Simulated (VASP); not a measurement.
# Density of states of Au

Gold (Au) (space group Fm3̄m, No. 225), a = 4.122 Å. Computed with rev-vdW-DF2 in VASP (16 × 16 × 16 k-points). The cell was relaxed with rev-vdW-DF2. Zero is the Fermi level.

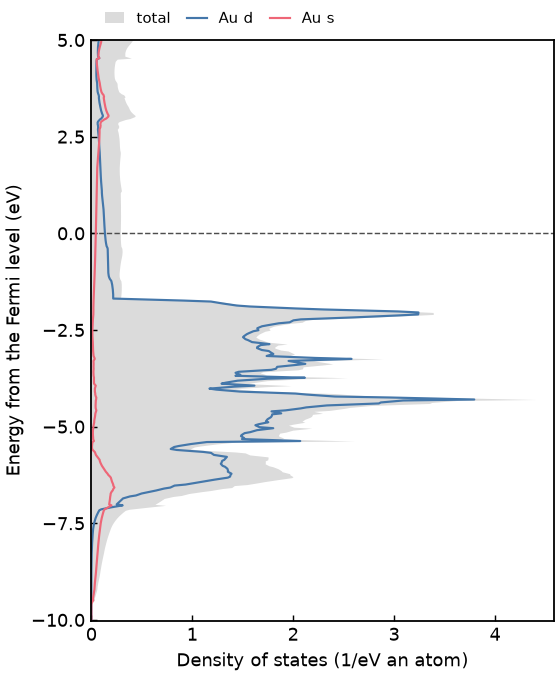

The density of states at the Fermi level is 0.29 per eV and atom. From about −9.5 eV up to zero the filled states follow one another without a break and hold 11 electrons an atom; taken together they are mostly Au d (about 80 %). The curves by orbital and the shares of the total count only what lies inside spheres round the atoms; the rest lies between them. Spin–orbit coupling is left out; with Au in the crystal it would split and shift some of these bands.

Run time: 11 s on 2 MPI ranks of Intel Xeon 6975P-C (Granite Rapids), shared host (VASP, SCF and DOS, rev-vdW-DF2, Au, 1 atom, k-mesh 16×16×16, cutoff 400 eV).
